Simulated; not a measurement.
# Magnons of GdIn

GdIn (space group Pm3̄m, No. 221), a = 3.830 Å. Magnons computed with LDA with a Hubbard term (U − J = 6.0 eV on Gd, a chosen value on which the result depends), from exchange couplings between the atomic moments.

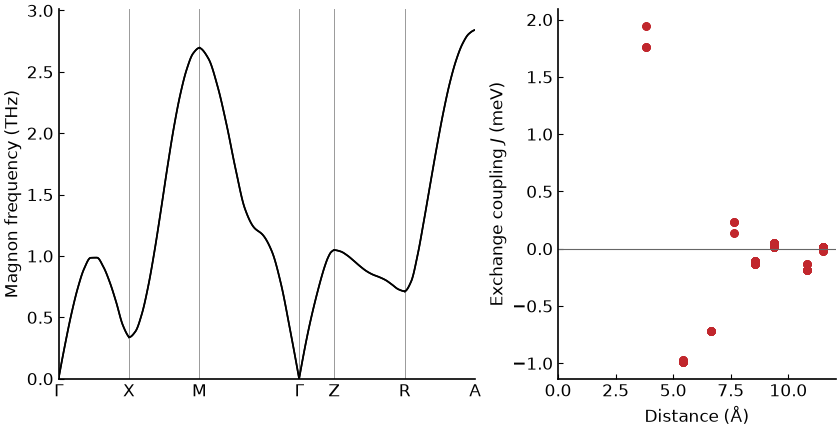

The order computed is antiferromagnetic, with moments of 7.27 μB on Gd. Of the magnetic orders that were compared for this material it has the lowest energy; the real crystal may still order differently. Two branches, one for each magnetic atom of the cell and coinciding, reach up to 2.84 THz, at A. From Γ towards X the energy starts out roughly in proportion to the wavevector, as it should in an antiferromagnet. The right-hand panel shows the strongest couplings. The largest, 1.9 meV between Gd atoms 3.83 Å apart, favours parallel moments. Energies are minus the sum of J e·e′ over all pairs, each counted twice, with unit vectors e. The path runs in the Brillouin zone of the magnetic cell, which is smaller than that of the crystal. The calculation is adiabatic: no gap from magnetic anisotropy, and no damping, which in a metal can wash out the upper branches.

Run time: 6.6 min on 4 threads of Arm Neoverse V2, shared host (SCF, exchange couplings and bands, from a saved state, LDA+U, spin-polarised, GdIn, 4 atoms, k-mesh 10×10×5, cutoff 420 eV). The earlier runs whose files it reads are not counted.
